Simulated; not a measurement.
# Heat capacity of ZnSe from its phonons

Stilleite (ZnSe) in the cubic space group F4̄3m, a = 5.568 Å. The phonons behind the curve were computed with LDA by density-functional perturbation theory on 4 × 4 × 4 wavevectors (a plane-wave cutoff of 420 eV and 12 × 12 × 12 k-points), at the computed lattice constants.

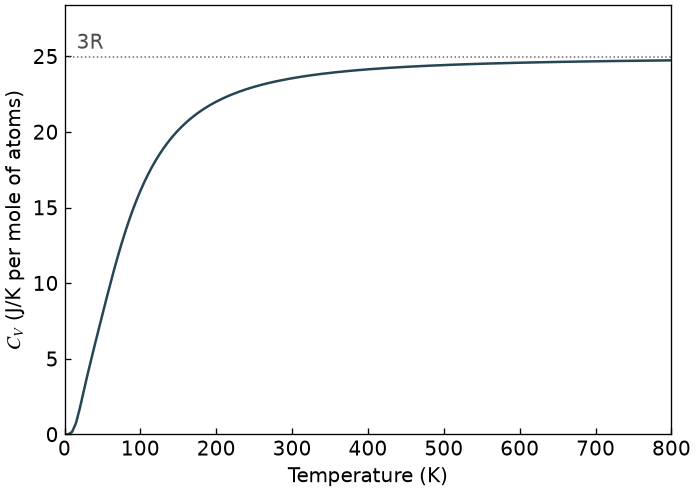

At 300 K the heat capacity is 23.6 J/K per mole of atoms, 94 % of the classical 3R = 24.9. It passes half of the classical value at 74 K. The highest phonon frequency is 253 cm⁻¹, which corresponds to 364 K: far below that temperature the stiffest modes are hardly excited. The calculation is harmonic and at constant volume, so a measured heat capacity at constant pressure lies somewhat higher at high temperature.

Measured cost: 5.7 min on 4 threads of Arm Neoverse V1, shared host (DFPT phonons, LDA, ZnSe, 2 atoms, k-mesh 12×12×12, cutoff 420 eV, q-mesh 4×4×4).
